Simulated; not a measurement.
**LiCa3: single points about a listed cell**

Aim: see how energy, forces, stress and gap of LiCa3 answer to random distortions, further strains and shifts, swapped elements, distortions that keep the symmetry. Nothing is relaxed unless a step says so.

Computed with an electronic-structure code (DFT PBEsol, scalar-relativistic, plane waves, PAW, unless a step's input says otherwise).

**1. The starting structure**

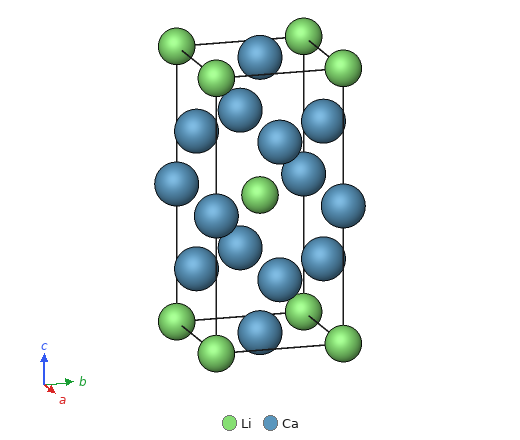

The starting structure, seen slightly off an axis (lithium green, calcium blue). Atoms on the faces are drawn again on the opposite ones. The cell drawn here is the conventional one.

Structure file:

```
Li Ca
1.0
    -2.59933    2.59933    5.55993
     2.59933   -2.59933    5.55993
     2.59933    2.59933   -5.55993
Li Ca
1 3
Direct
  0.00000 0.00000 0.00000
  0.75000 0.25000 0.50000
  0.25000 0.75000 0.50000
  0.50000 0.50000 0.00000
```

The structure comes from the Materials Project (structure only).

**2. A change within the space group**

Against the listed cell: strain xx, yy, zz, yz, xz, xy = +0.0, +0.0, -1.5, +0.0, +0.0, +0.0 %.

Input file input.yaml:

```yaml
crystal:
  lattice:
    - [-2.60052169, 2.60052169, 5.4790876323]
    - [2.60052169, -2.60052169, 5.4790876323]
    - [2.60052169, 2.60052169, -5.4790876323]
  atoms:
    - { symbol: Li, position: [0.0, 0.0, 0.0] }
    - { symbol: Ca, position: [0.75, 0.25, 0.5] }
    - { symbol: Ca, position: [0.25, 0.75, 0.5] }
    - { symbol: Ca, position: [0.5, 0.5, 0.0] }
basis:
  ecutwfc: 420
kpoints:
  mp_grid: { grid: [10, 10, 10] }
hamiltonian:
  xc: pbesol
scf:
  occupations: { method: gaussian, width: 0.1 }
output:
  forces: true
  stress: true
  eigenvalues: true
```

The run is started by

```console
$ dft run input.yaml --threads 1 --pin off --max-ram 1331MiB --backend cpu --events-out ev --progress --plain --runs-dir out
```

Log, shortened:

```text
Warning: RAYON_NUM_THREADS=1 ignored (pool sized by the plan → 1); use --threads N
[...]
Pseudopotentials: kind: paw
Pseudopotential: Li, paw, valence charge 3, recommended cutoff 420 eV (normal), Li.paw
Pseudopotential: Ca, paw, valence charge 10, recommended cutoff 420 eV (normal), Ca.paw
Functional definition: PBEsol
[...]
Crystal: 4 atoms, lattice volume = 148.214 Å³
Basis set: ecut = 420 eV, 2883 PW (Γ), exchange–correlation on 90×90×90 points (8 copies of the dense FFT grid, shifted against one another)
Bands: 21, of which v1, the nominal top of the filled ones, is band 17 counted from 1 (16 counted from 0)
Symmetry: 16 space group operations
Space group: I4/mmm (ITA 139), of the structure as read, at distance tolerance 5.3e-5 Å
k-points: 102 of 1000
[...]
SCF iter   1: F=—  HF=-5583.932268 eV  |F-HF|=—  |Δ(HF+E_count)|=         —  Δρ=2.01e-3  dr2=8.13e-3  ethr=1.77e-3  ⟨swp⟩=7.7  Hψ=12411  notcnv=0
[...]
SCF iter   6: F=-5583.929550 eV  HF=-5583.929550 eV  |F-HF|=2.37e-8  |Δ(HF+E_count)|=   4.33e-7  Δρ=5.89e-6  dr2=9.55e-8  ethr=3.03e-10  ⟨swp⟩=4.4  Hψ=10431  notcnv=0
[...]
SCF converged after 6 iterations
Free energy (F): -5583.929550 eV
[...]
E sigma→0 (E₀):  -5583.917112 eV
Entropy (-TS):   -0.024876 eV (-6.219 meV/atom)
Fermi energy:    4.300959 eV
[...]
--- Forces (eV/Å), atoms counted from 1 ---
  atom   1  Li    -0.00000000     0.00000000     0.00000000
  atom   2  Ca     0.00000000     0.00000000     0.00000000
  atom   3  Ca     0.00000000    -0.00000000     0.00000000
  atom   4  Ca     0.00000000     0.00000000     0.00000000
[...]
--- Stress (GPa, compression-positive) ---
       -0.223202       0.000000       0.000000
        0.000000      -0.223202       0.000000
        0.000000       0.000000      -0.253574
  P = ⅓ Tr σ = -0.2333 GPa (-2.333 kbar)
--- Band table (eV; the first three rows and the last of 102) ---
  k-point 0: bands = ["-41.7319", "-37.6255", "-37.5355", "-37.5162", "-18.7363", "-18.6984", "-18.6984", "-18.6559", "-18.6559", "-18.5967", "-18.5797", "-18.5318", "-18.5318", "0.3262", "4.0369", "4.3067", "4.9937", "4.9937", "5.0701", "5.2645", "5.3671"]
[...]
```

It took 28 s on 1 thread of an x86-64 CPU, shared host; peak memory 0.56 GiB.

**3. Changing settings: ecutrho_ratio 6, occupations.method tetrahedron, mixing.algorithm anderson, mixing.beta 0.7, mixing.ndim 4, width left out**

Changes to input.yaml since step 2:

```diff
@@ -12,2 +12,3 @@
   ecutwfc: 420
+  ecutrho_ratio: 6
 kpoints:
@@ -17,6 +18,7 @@
 scf:
-  occupations: { method: gaussian, width: 0.1 }
+  occupations: { method: tetrahedron }
+  mixing: { algorithm: anderson, beta: 0.7, ndim: 4 }
 output:
   forces: true
+  eigenvalues: true
   stress: true
-  eigenvalues: true
```

The run is started by

```console
$ dft run input.yaml --threads 1 --pin off --max-ram 1331MiB --backend cpu --events-out ev --progress --plain --runs-dir out
```

Log, shortened:

```text
Warning: output.forces, output.stress, relax.cell or npt_langevin: where a Kohn–Sham band that disperses or a degenerate level is filled in part under the method tetrahedron, the forces or the stress that this run publishes need not agree with its energy (scf.occupations.method in the [...]
Warning: RAYON_NUM_THREADS=1 ignored (pool sized by the plan → 1); use --threads N
[...]
[... 4 set-up lines as earlier in the session ...]
[...]
Crystal: 4 atoms, lattice volume = 148.214 Å³
Basis set: ecut = 420 eV, 2883 PW (Γ), exchange–correlation on 120×120×120 points (8 copies of the dense FFT grid, shifted against one another)
Bands: 21, of which v1, the nominal top of the filled ones, is band 17 counted from 1 (16 counted from 0)
[... 2 set-up lines as earlier in the session ...]
[...]
SCF iter   7: F=-5583.918952 eV  HF=-5583.918952 eV  |F-HF|=2.82e-9  |Δ(HF+E_count)|=   1.71e-7  Δρ=2.46e-6  dr2=7.64e-9  ethr=3.03e-10  ⟨swp⟩=4.0  Hψ=6317  notcnv=0
[...]
SCF converged after 7 iterations
Stability not checked: this state was not tested for a lower state beside it, because cold or Methfessel-Paxton smearing, or corrected tetrahedra, fill the levels in a way that the test cannot read (fill_not_monotonic; see scf.lower_state_search)
Free energy (F): -5583.918952 eV
[...]
E sigma→0 (E₀):  -5583.918952 eV
Entropy (-TS):   -0.000040 eV (-0.010 meV/atom)
Fermi energy:    4.321160 eV
[...]
--- Forces (eV/Å), atoms counted from 1 ---
  atom   1  Li    -0.00000000     0.00000000     0.00000000
  atom   2  Ca     0.00000000    -0.00000000     0.00000000
  atom   3  Ca     0.00000000     0.00000000     0.00000000
  atom   4  Ca     0.00000000     0.00000000     0.00000000
[...]
--- Stress (GPa, compression-positive) ---
       -0.215239       0.000000       0.000000
        0.000000      -0.215239      -0.000000
        0.000000       0.000000      -0.345795
  P = ⅓ Tr σ = -0.2588 GPa (-2.588 kbar)
--- Band table (eV; the first three rows and the last of 102) ---
[... band rows left out ...]
[...]
```

Wall time 30 s (1 thread of an x86-64 CPU, shared host); peak memory 0.65 GiB.

| run | ending | energy change | pressure (GPa) | gap (eV) | force (eV/Å) | cycles | time |
| --- | --- | --- | --- | --- | --- | --- | --- |
| step 2 | converged | 0 | -0.2 | 0.00 | 0.00 | 6 | 28 s |
| variant | converged | -0.5 meV/atom (σ→0) | -0.3 | 0.00 | 0.00 | 7 | 30 s |

Changing the numerical grids, smearing and mixing leaves the energy as it was (-0.5 meV/atom).

**4. Random moves and strain, cell strained**

Against the listed cell: strain xx, yy, zz, yz, xz, xy = -1.5, -4.3, -2.9, +3.0, -1.8, +2.9 %; atoms moved by 0.06 Å root mean square, at most 0.07 Å.

Input file input.yaml:

```yaml
crystal:
  lattice:
    - [-2.5871052989, 2.5789204115, 5.5238167948]
    - [2.3816103231, -2.2453246715, 5.2717861459]
    - [2.7402056003, 2.3984249729, -5.3678572348]
  atoms:
    - { symbol: Li, position: [0.0009808261, -0.0060594605, 0.0046589] }
    - { symbol: Ca, position: [0.754964524, 0.2459198716, 0.5062477735] }
    - { symbol: Ca, position: [0.244721875, 0.749825121, 0.4866907806] }
    - { symbol: Ca, position: [0.4993346985, 0.5103144678, 0.0024044695] }
basis:
  ecutwfc: 420
kpoints:
  mp_grid: { grid: [8, 8, 10] }
hamiltonian:
  xc: pbesol
scf:
  occupations: { method: gaussian, width: 0.1 }
output:
  forces: true
  stress: true
  eigenvalues: true
  populations: true
```

The run is started by

```console
$ dft run input.yaml --threads 1 --pin off --max-ram 1331MiB --backend cpu --events-out ev --progress --plain --runs-dir out
```

Log, shortened:

```text
Warning: RAYON_NUM_THREADS=1 ignored (pool sized by the plan → 1); use --threads N
[...]
[... 4 set-up lines as earlier in the session ...]
[...]
Crystal: 4 atoms, lattice volume = 137.293 Å³
Basis set: ecut = 420 eV, 2697 PW (Γ), exchange–correlation on 90×90×90 points (8 copies of the dense FFT grid, shifted against one another)
Bands: 21, of which v1, the nominal top of the filled ones, is band 17 counted from 1 (16 counted from 0)
Symmetry: 1 space group operations
Space group: P1 (ITA 1), of the structure as read, at distance tolerance 5.2e-5 Å
k-points: 324 of 640 (time reversal used)
[...]
SCF converged after 7 iterations
Free energy (F): -5583.837808 eV
[...]
E sigma→0 (E₀):  -5583.827122 eV
Entropy (-TS):   -0.021373 eV (-5.343 meV/atom)
Fermi energy:    4.782039 eV
[...]
--- Forces (eV/Å), atoms counted from 1 ---
  atom   1  Li     0.03228835    -0.07366943     0.05347579
  atom   2  Ca     0.09716156    -0.08608313     0.02090238
  atom   3  Ca    -0.02882147     0.10815054     0.03274482
  atom   4  Ca    -0.10062869     0.05160215    -0.10712225
[...]
--- Stress (GPa, compression-positive) ---
        1.273820      -1.079978       0.385696
       -1.079978       1.046031      -0.753104
        0.385696      -0.753104       1.041528
  P = ⅓ Tr σ = 1.1205 GPa (11.205 kbar)
--- Band table (eV; the first three rows and the last of 324) ---
[... band rows left out ...]
[...]
--- Löwdin populations: 4 sites ---
  site symbol       q [e]
     0     Li      3.3442
     1     Ca      9.3555
     2     Ca      9.3556
     3     Ca      9.4247
  spilling = 0.046061 (of n_electrons = 33.000000)
```

Run time: 2.5 min. Hardware: 1 thread of an x86-64 CPU, shared host; peak memory 0.95 GiB.

By site:

```csv
atom,Löwdin electrons
Li1,3.34
Ca2,9.36
Ca3,9.36
Ca4,9.42
```

The Löwdin counts miss 1.52 of the 33 electrons, which the atomic orbitals do not span, so they are no charges.

**5. Substitution of an element, cell strained: Ca → Sr, first probe**

What differs from the listed cell: Sr takes all sites of Ca, and lengths are scaled by 1.052 as a first guess of the size; strain xx, yy, zz, yz, xz, xy = -3.3, -3.3, -3.3, +0.0, +0.0, +0.0 %.

Input file input.yaml:

```yaml
crystal:
  lattice:
    - [-2.645355689, 2.645355689, 5.6583859856]
    - [2.645355689, -2.645355689, 5.6583859856]
    - [2.645355689, 2.645355689, -5.6583859856]
  atoms:
    - { symbol: Li, position: [0.0, 0.0, 0.0] }
    - { symbol: Sr, position: [0.75, 0.25, 0.5] }
    - { symbol: Sr, position: [0.25, 0.75, 0.5] }
    - { symbol: Sr, position: [0.5, 0.5, 0.0] }
basis:
  ecutwfc: 420
kpoints:
  mp_grid: { grid: [6, 6, 6] }
hamiltonian:
  xc: pbesol
scf:
  occupations: { method: gaussian, width: 0.1 }
output:
  forces: true
  stress: true
  eigenvalues: true
```

The run is started by

```console
$ dft run input.yaml --threads 1 --pin off --max-ram 1331MiB --backend cpu --events-out ev --progress --plain --runs-dir out
```

Log, shortened:

```text
Warning: RAYON_NUM_THREADS=1 ignored (pool sized by the plan → 1); use --threads N
[...]
[... 2 set-up lines as earlier in the session ...]
Pseudopotential: Sr, paw, valence charge 10, recommended cutoff 420 eV (normal), Sr.paw
[... 1 set-up line as earlier in the session ...]
[...]
Crystal: 4 atoms, lattice volume = 158.387 Å³
Basis set: ecut = 420 eV, 3083 PW (Γ), exchange–correlation on 96×96×96 points (8 copies of the dense FFT grid, shifted against one another)
Bands: 21, of which v1, the nominal top of the filled ones, is band 17 counted from 1 (16 counted from 0)
[... 1 set-up line as earlier in the session ...]
Space group: I4/mmm (ITA 139), of the structure as read, at distance tolerance 5.4e-5 Å
k-points: 30 of 216
[...]
SCF iter   1: F=—  HF=-10679.174063 eV  |F-HF|=—  |Δ(HF+E_count)|=         —  Δρ=2.26e-3  dr2=1.78e-2  ethr=1.77e-3  ⟨swp⟩=8.5  Hψ=3651  notcnv=0
[...]
SCF iter   6: F=-10679.169902 eV  HF=-10679.169902 eV  |F-HF|=6.66e-9  |Δ(HF+E_count)|=   5.37e-7  Δρ=6.14e-6  dr2=6.85e-8  ethr=3.03e-10  ⟨swp⟩=6.7  Hψ=3667  notcnv=0
[...]
SCF converged after 6 iterations
Free energy (F): -10679.169902 eV
[...]
E sigma→0 (E₀):  -10679.161210 eV
Entropy (-TS):   -0.017384 eV (-4.346 meV/atom)
Fermi energy:    5.588195 eV
[...]
--- Forces (eV/Å), atoms counted from 1 ---
  atom   1  Li    -0.00000000     0.00000000    -0.00000000
  atom   2  Sr     0.00000000     0.00000000     0.00000000
  atom   3  Sr     0.00000000     0.00000000     0.00000000
  atom   4  Sr    -0.00000000     0.00000000    -0.00000000
[...]
--- Stress (GPa, compression-positive) ---
        2.008287       0.000000       0.000000
        0.000000       2.008287      -0.000000
       -0.000000      -0.000000       1.924541
  P = ⅓ Tr σ = 1.9804 GPa (19.804 kbar)
--- Band table (eV; the first three rows and the last of 30) ---
[... band rows left out ...]
[...]
```

Wall time 9.4 s (1 thread of an x86-64 CPU, shared host); peak memory 0.45 GiB.

(Continued in part 2 of 2.)
